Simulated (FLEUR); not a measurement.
# Magnetic state of TiBrO from several starts

Does TiBrO prefer parallel or opposed moments?

Calculated with FLEUR MaX-R8.1; PBE with U = 3 eV on Ti d; all-electron FLAPW, Dirac cores, scalar-relativistic bands.

## 1. The structure

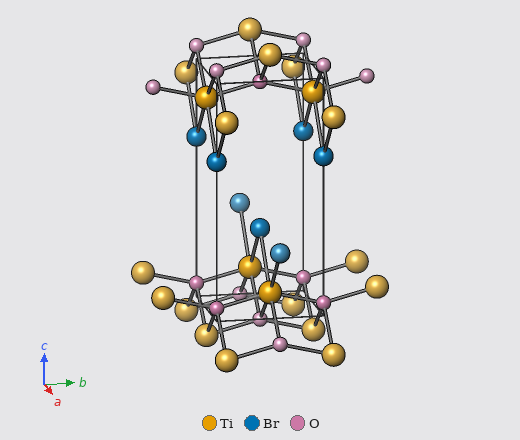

Start, viewed slightly off an axis; titanium orange, bromine blue, oxygen pink. Some periodic images of atoms are drawn too.

Structure file:

```xyz
6
Lattice="3.4870 0.0000 0.0000 0.0000 3.7870 0.0000 0.0000 0.0000 8.5290" Properties=species:S:1:pos:R:3 pbc="T T T"
Ti    0.0000    1.8935    0.9450
Ti    1.7435    0.0000    7.5840
Br    1.7435    1.8935    2.7975
Br    0.0000    0.0000    5.7315
O     1.7435    1.8935    8.0599
O     0.0000    0.0000    0.4691
```

## 2. Run 1 (ferro ++)

The parallel start comes first: it shows whether parallel moments hold. A Hubbard U acts on the open shell, since semilocal functionals spread its electrons too much.

inpgen writes inp.xml from crystal.txt; cutoffs, mixing, functional, smearing and local orbitals are then set in the file. The k list default-1 (kpts.xml, not shown) is a Γ-centred 8×6×4 mesh; where the ranks do not divide the number of points, some are split in two of half the weight.

Input file inp.xml:

```
<?xml version="1.0" encoding="UTF-8" standalone="no"?>
<fleurInput fleurInputVersion="0.39">
   <comment>
      TiBrO
   </comment>
   <calculationSetup>
      <cutoffs Kmax="4.4" Gmax="13.2" GmaxXC="13.2" numbands="0"/>
      <scfLoop itmax="120" minDistance="0.0001" maxIterBroyd="15" imix="Anderson" alpha="0.05" precondParam="0.0" spinf="2.0" sdNocoIR="T"/>
      <coreElectrons ctail="T" frcor="F" kcrel="0" coretail_lmax="0"/>
      <xcFunctional name="pbe" relativisticCorrections="F"/>
      <magnetism jspins="2"/>
      <soc l_soc="F" theta="0.0" phi="0.0" spav="F"/>
      <expertModes spex="0" secvar="F"/>
      <geometryOptimization l_f="F" forcealpha="1.0" forcemix="BFGS" epsdisp="0.00001" epsforce="0.00001"/>
      <ldaU l_linMix="F" mixParam="0.05" spinf="1.0"/>
   </calculationSetup>
   <cell>
      <bzIntegration valenceElectrons="50.0" mode="hist" fermiSmearingEnergy="0.00183747">
         <kPointListSelection listName="default-1"/>
         <xi:include xmlns:xi="http://www.w3.org/2001/XInclude" href="kpts.xml"> </xi:include>
      </bzIntegration>
      <xi:include xmlns:xi="http://www.w3.org/2001/XInclude" href="sym.xml"> </xi:include>
      <bulkLattice scale="1.0">
         <bravaisMatrix>
            <row-1>    6.5894749964801997     0.0000000000000000     0.0000000000000000</row-1>
            <row-2>    0.0000000000000000     7.1563928338601999     0.0000000000000000</row-2>
            <row-3>    0.0000000000000000     0.0000000000000000    16.1174741167133995</row-3>
         </bravaisMatrix>
      </bulkLattice>
   </cell>
   <atomSpecies>
      <species name="Titanium (1.002" element="Ti" atomicNumber="22">
         <mtSphere radius="2.3" gridPoints="761" logIncrement="0.016"/>
         <atomicCutoffs lmax="8" lnonsphr="6"/>
         <electronConfig flipSpins="F">
            <coreConfig>(1s1/2) (2s1/2) (2p1/2) (2p3/2)</coreConfig>
            <valenceConfig>(3s1/2) (3p1/2) (3p3/2) (4s1/2) (3d3/2) (3d5/2)</valenceConfig>
            <stateOccupation state="(3d3/2)" spinUp="0.4" spinDown="0.4"/>
            <stateOccupation state="(3d5/2)" spinUp="1.101" spinDown="0.099"/>
         </electronConfig>
         <energyParameters s="4" p="4" d="3" f="4"/>
         <ldaU l="2" U="3.0" J="0.0" l_amf="F"/>
         <lo type="SCLO" l="0" n="3" eDeriv="0"/>
         <lo type="SCLO" l="1" n="3" eDeriv="0"/>
      </species>
      <species name="Bromine (Br)" element="Br" atomicNumber="35">
         <mtSphere radius="2.39" gridPoints="791" logIncrement="0.016"/>
         <atomicCutoffs lmax="8" lnonsphr="6"/>
         <electronConfig flipSpins="F">
            <coreConfig>(1s1/2) (2s1/2) (2p1/2) (2p3/2) (3s1/2) (3p1/2) (3p3/2) (3d3/2) (3d5/2)</coreConfig>
            <valenceConfig>(4s1/2) (4p1/2) (4p3/2)</valenceConfig>
            <stateOccupation state="(4p1/2)" spinUp="0.833333" spinDown="0.833333"/>
            <stateOccupation state="(4p3/2)" spinUp="1.666667" spinDown="1.666667"/>
         </electronConfig>
         <energyParameters s="4" p="4" d="4" f="4"/>
      </species>
      <species name="Oxygen (O)" element="O" atomicNumber="8">
         <mtSphere radius="1.3" gridPoints="431" logIncrement="0.024"/>
         <atomicCutoffs lmax="6" lnonsphr="4"/>
         <electronConfig flipSpins="F">
            <coreConfig>(1s1/2)</coreConfig>
            <valenceConfig>(2s1/2) (2p1/2) (2p3/2)</valenceConfig>
            <stateOccupation state="(2p1/2)" spinUp="0.666667" spinDown="0.666667"/>
            <stateOccupation state="(2p3/2)" spinUp="1.333333" spinDown="1.333333"/>
         </electronConfig>
         <energyParameters s="2" p="2" d="3" f="4"/>
      </species>
   </atomSpecies>
   <atomGroups>
      <atomGroup species="Titanium (1.002">
         <relPos label="                   1">-1.000/4.000 1.000/4.000 .1108000000</relPos>
         <relPos label="                   2">1.000/4.000 -1.000/4.000 -.1108000000</relPos>
         <force calculate="T" relaxXYZ="TTT"/>
      </atomGroup>
      <atomGroup species="Bromine (Br)">
         <relPos label="                   3">1.000/4.000 1.000/4.000 .3280000000</relPos>
         <relPos label="                   4">-1.000/4.000 -1.000/4.000 -.3280000000</relPos>
         <force calculate="T" relaxXYZ="TTT"/>
      </atomGroup>
      <atomGroup species="Oxygen (O)">
         <relPos label="                   5">1.000/4.000 1.000/4.000 -.0550000000</relPos>
         <relPos label="                   6">-1.000/4.000 -1.000/4.000 .0550000000</relPos>
         <force calculate="T" relaxXYZ="TTT"/>
      </atomGroup>
   </atomGroups>
   <output dos="F" band="F" slice="F">
      <bandDOS minEnergy="-.5*Htr" maxEnergy="0.5*Htr" sigma="0.015" storeEVData="T"/>
      <plotting iplot="0" polar="F">
         <plot TwoD="T" vec1="  1.0  0.0  0.0" vec2="  0.0  1.0  0.0" vec3="  0.0  0.0  1.0" zero="  0.0  0.0  0.0" file="plot"/>
      </plotting>
      <moessbauerParams electricFieldGradient="F" isomerShift="F" coreHyperfine="F" valenceHyperfine="F"/>
   </output>
</fleurInput>
```

Input file crystal.txt:

```
TiBrO
&input film=F cartesian=F /
3.48700000000  0.00000000000  0.00000000000
0.00000000000  3.78700000000  0.00000000000
0.00000000000  0.00000000000  8.52900000000
1.8897261246
1.0 1.0 1.0

6
22 0.00000000000  0.50000000000  0.11080000000 : 1.002
22 0.50000000000  0.00000000000  0.88920000000 : 1.002
35 0.50000000000  0.50000000000  0.32800000000
35 0.00000000000  0.00000000000  0.67200000000
8 0.50000000000  0.50000000000  0.94500000000
8 0.00000000000  0.00000000000  0.05500000000

&kpt div1=8 div2=6 div3=4 gamma=T /
```

Launch:

```
$ OMP_NUM_THREADS=1 inpgen -f crystal.txt > inpgen.log  # inp.xml is then edited as shown
$ OMP_NUM_THREADS=1 mpirun -n 4 fleur_MPI > fleur.log
```

What it wrote:

```text
Welcome to FLEUR        (www.flapw.de)
      MaX-Release 8.1          (www.max-centre.eu)

 ========== k-point set info ==========
 Selected k-point list: default-1
 k-point list type: mesh
 8 x 6 x 4
 Number of k points: 60

 ------------Calculation Setup---------------------------
 Number of MPI-tasks      :            4
 Number of PE/node        :            4
 Number of OMP-threads    :            1
 k-points in parallel     :            4
 pe's per k-point         :            1
 No of k-point loops      :           15
 Eigenvalue solver        :       lapack
 Number of basis functions:         1146
 Approximate size of matrices (H+S) per k-point:         0.020 GB
 --------------------------------------------------------
 no density matrix found ... skipping LDA+U
 Reset of history
 Iteration:     1   Distance:      17.14198123 me/bohr^3
 Iteration:     2   Distance:      15.81402889 me/bohr^3
 Iteration:     3   Distance:      13.47108412 me/bohr^3
 Iteration:     4   Distance:       7.14631148 me/bohr^3
 Iteration:     5   Distance:       7.07747260 me/bohr^3
 Iteration:     6   Distance:       6.02147388 me/bohr^3
 Iteration:     7   Distance:       6.76036585 me/bohr^3
 Iteration:     8   Distance:       6.57532490 me/bohr^3
 Iteration:     9   Distance:       6.80790882 me/bohr^3
 Iteration:    10   Distance:       2.25354222 me/bohr^3
[... 13 iterations left out ...]
 Iteration:    24   Distance:       0.01257608 me/bohr^3
 Iteration:    25   Distance:       0.00540814 me/bohr^3
 Iteration:    26   Distance:       0.00363534 me/bohr^3
 Iteration:    27   Distance:       0.00133413 me/bohr^3
 Iteration:    28   Distance:       0.00049847 me/bohr^3
 Iteration:    29   Distance:       0.00049131 me/bohr^3
 Iteration:    30   Distance:       0.00024968 me/bohr^3
 Iteration:    31   Distance:       0.00024231 me/bohr^3
 Iteration:    32   Distance:       0.00014218 me/bohr^3
 Iteration:    33   Distance:       0.00007413 me/bohr^3

 ********************************************************************
 Run finished successfully
 Stop message:
   all done
 ********************************************************************

--- out.xml (last complete iteration) ---
<iteration numberForCurrentRun="   33" overallNumber="   33">
         [... left out ...]
         <bandgap value="1.2765867215" units="eV"/>
         <sumValenceSingleParticleEnergies value="-21.6875050778" units="Htr"/>
         <FermiEnergy value="0.2019674776" units="Htr"/>
         <valenceDensity>
            <mtCharges spin="1">
               <mtCharge atomType="1" total="5.5130758" s="1.0830836" p="3.0774610" d="1.3081863" f="0.0329551"/>
               <mtCharge atomType="2" total="2.7721708" s="0.8663523" p="1.8842658" d="0.0167617" f="0.0035535"/>
               <mtCharge atomType="3" total="2.0663756" s="0.6408586" p="1.4237443" d="0.0015243" f="0.0002143"/>
            </mtCharges>
            <mtCharges spin="2">
               <mtCharge atomType="1" total="4.6276448" s="1.0769590" p="3.0727611" d="0.4337904" f="0.0323825"/>
               <mtCharge atomType="2" total="2.7714410" s="0.8662619" p="1.8917501" d="0.0112093" f="0.0016598"/>
               <mtCharge atomType="3" total="2.0753881" s="0.6416041" p="1.4326227" d="0.0009739" f="0.0001615"/>
            </mtCharges>
            <spinDependentCharge spin="1" total="26.0000000" interstitial="5.2967555" mtSpheres="20.7032445"/>
            <spinDependentCharge spin="2" total="24.0000000" interstitial="5.0510522" mtSpheres="18.9489478"/>
            <totalCharge value="50.0000000000"/>
         </valenceDensity>
         [... left out ...]
         <allElectronCharges>
            <spinDependentCharge spin="1" total="66.0000000" interstitial="5.2989546" mtSpheres="60.7010454"/>
            <spinDependentCharge spin="2" total="64.0000000" interstitial="5.0532529" mtSpheres="58.9467471"/>
            <totalCharge value="129.9999999637"/>
         </allElectronCharges>
         <magneticMomentsInMTSpheres units="muBohr">
            <globalMagMoment atomType="1" vec="0.00000   0.00000   0.88543"/>
            <localMagMoment atomType="1" vec="0.00000   0.00000   0.88543"/>
            <globalMagMoment atomType="2" vec="0.00000   0.00000   0.00073"/>
            <localMagMoment atomType="2" vec="0.00000   0.00000   0.00073"/>
            <globalMagMoment atomType="3" vec="0.00000   0.00000  -0.00901"/>
            <localMagMoment atomType="3" vec="0.00000   0.00000  -0.00901"/>
         </magneticMomentsInMTSpheres>
         <moessbauerParams unitsHFF="kG" unitsIS="e/bohr^3" unitsEFG="Htr/bohr^2">
         </moessbauerParams>
         <totalEnergy value="    -7071.6075327768" units="Htr">
            <sumOfEigenvalues value="    -4100.3092225292">
               <coreElectrons value="-4078.6217174514"/>
               <valenceElectrons value="-21.6875050778"/>
            </sumOfEigenvalues>
            <densityCoulombPotentialIntegral value="-10948.8323661275"/>
            <densityEffectivePotentialIntegral value="-11320.5573242310"/>
            <chargeDenXCDenIntegral value="-286.1686989985"/>
            <FockExchangeEnergyValence value="0.0000000000"/>
            <FockExchangeEnergyCore value="0.0000000000"/>
            <atomTypeDependentContributions atomType="1">
               <electronNucleiInteractionDifferentMTs value="2019.3216035520"/>
               <MadelungTerm value="-19.6685794101"/>
            </atomTypeDependentContributions>
            <atomTypeDependentContributions atomType="2">
               <electronNucleiInteractionDifferentMTs value="6281.1315357282"/>
               <MadelungTerm value="-29.5515970954"/>
            </atomTypeDependentContributions>
            <atomTypeDependentContributions atomType="3">
               <electronNucleiInteractionDifferentMTs value="170.6008547432"/>
               <MadelungTerm value="-11.0879998152"/>
            </atomTypeDependentContributions>
            <dftUCorrection value="-0.0914179277"/>
            <tkbTimesEntropy value="0.0000000000"/>
            <freeEnergy value="-7071.6075327768"/>
            <extrapolationTo0K value="-7071.6075327768"/>
         </totalEnergy>
         <ldaUDensityMatrix>
            <densityMatrixFor spin="1" atomType="1" uIndex="1" l="2" U="3.00000000" J="0.00000000">
               (+0.19416,+0.00000) (+0.00000,+0.00000) (-0.18804,+0.00000) (+0.00000,+0.00000) (+0.13296,+0.00000)
               (+0.00000,+0.00000) (+0.10513,+0.00000) (+0.00000,+0.00000) (-0.02328,+0.00000) (+0.00000,+0.00000)
               (-0.18804,+0.00000) (+0.00000,+0.00000) (+0.70962,+0.00000) (+0.00000,+0.00000) (-0.18804,+0.00000)
               (+0.00000,+0.00000) (-0.02328,+0.00000) (+0.00000,+0.00000) (+0.10513,+0.00000) (+0.00000,+0.00000)
               (+0.13296,+0.00000) (+0.00000,+0.00000) (-0.18804,+0.00000) (+0.00000,+0.00000) (+0.19416,+0.00000)
            </densityMatrixFor>
            <densityMatrixFor spin="2" atomType="1" uIndex="1" l="2" U="3.00000000" J="0.00000000">
               (+0.09540,+0.00000) (+0.00000,+0.00000) (+0.04053,+0.00000) (+0.00000,+0.00000) (+0.04230,+0.00000)
               (+0.00000,+0.00000) (+0.09400,+0.00000) (+0.00000,+0.00000) (-0.02476,+0.00000) (+0.00000,+0.00000)
               (+0.04053,+0.00000) (+0.00000,+0.00000) (+0.05500,+0.00000) (+0.00000,+0.00000) (+0.04053,+0.00000)
               (+0.00000,+0.00000) (-0.02476,+0.00000) (+0.00000,+0.00000) (+0.09400,+0.00000) (+0.00000,+0.00000)
               (+0.04230,+0.00000) (+0.00000,+0.00000) (+0.04053,+0.00000) (+0.00000,+0.00000) (+0.09540,+0.00000)
            </densityMatrixFor>
         </ldaUDensityMatrix>
         <ldaUDensityMatrixConvergence>
            <distance spin="1" distance="0.000007"/>
            <distance spin="2" distance="0.000002"/>
         </ldaUDensityMatrixConvergence>
         <densityConvergence units="me/bohr^3">
            <chargeDensity spin="1" distance="0.0000570255"/>
            <chargeDensity spin="2" distance="0.0000317093"/>
            <overallChargeDensity distance="0.0000741302"/>
            <spinDensity distance="0.0000549499"/>
         </densityConvergence>
      </iteration>
```

Wall time 9.3 min (4 MPI ranks of Arm Neoverse V1, shared host); peak memory 0.51 GiB; 37 min of CPU time.

Spin moment in the muffin-tin sphere by atom:

```tsv
atom	spin moment in the muffin-tin sphere (μB)
Ti1	0.885
Ti2	0.885
Br3	0.001
Br4	0.001
O5	-0.009
O6	-0.009
```

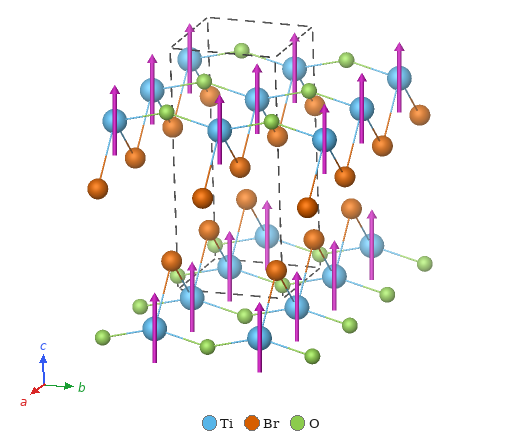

Spin moment in the muffin-tin sphere as arrows, the longest 0.885 μB. Up and down stand for the sign. Arrows give size and sign along the axis of quantisation, drawn up and down the page. 3×2×1 cells are drawn. Some periodic images of atoms are drawn too.

Numbers from this step:

```
free energy                                                       : -192428.2440 eV
program's band gap on this mesh (in a metal only a level spacing) : 1.277 eV
net moment                                                        : 2 μB
final state                                                       : ferromagnetic
```

After 33 cycles the largest moment stands at 0.885 μB.

(Continued in part 2 of 3.)

[Logs and program files are shortened in this print: banners, set-up blocks, solver, clock and traceback lines can be left out without a mark of their own.]

[Logs are printed without paths, hosts, clocks, repeated set-up lines and the standing remarks that a program may print on its own settings, such as how far it seeks lower states.]

[Hosts, paths, dates, database ids (printed as entryN), source tags and the programs' standing remarks are cut or masked in the printed files.]

[Where a cell is said to come from a database of computed structures, the database is the Materials Project.]
